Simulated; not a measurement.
# Phonon branches of LuH₂

LuH₂, cubic, space group Fm3̄m (No. 225), a = 4.958 Å. Frequencies computed with PBEsol by linear response on a 4 × 4 × 4 mesh of wavevectors (a plane-wave cutoff of 420 eV and 16 × 16 × 16 k-points), at the computed lattice constants. The density of states is smoothed a little.

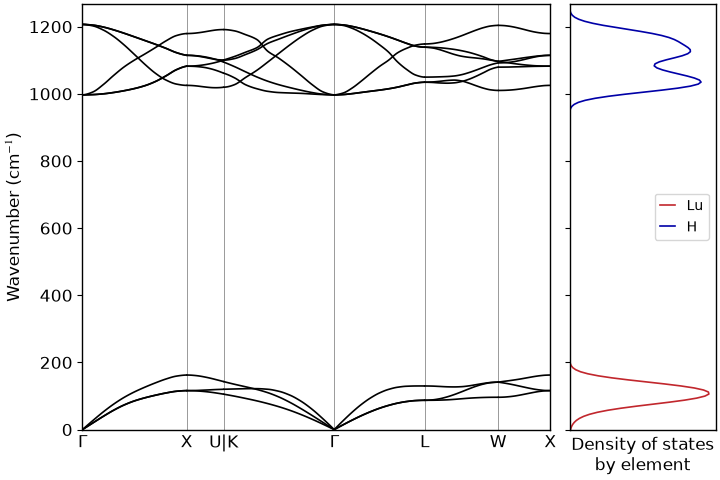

Nine branches are drawn, three for each of the three atoms of the primitive cell. The top of the dispersion is 1207 cm⁻¹, reached at Γ. A gap from 162 to 997 cm⁻¹ parts the acoustic from the optical branches. Under the gap Lu carries nearly 100 % of the kinetic energy, over it H carries nearly 100 %. Half of the modes lie below 1042 cm⁻¹. The zero-point energy comes to 142 meV per atom.

Cost of the run (DFPT phonons, PBEsol, LuH2, 3 atoms, k-mesh 16×16×16, cutoff 420 eV, q-mesh 4×4×4): 9.2 min of wall time on 4 threads of Arm Neoverse V1, shared host.
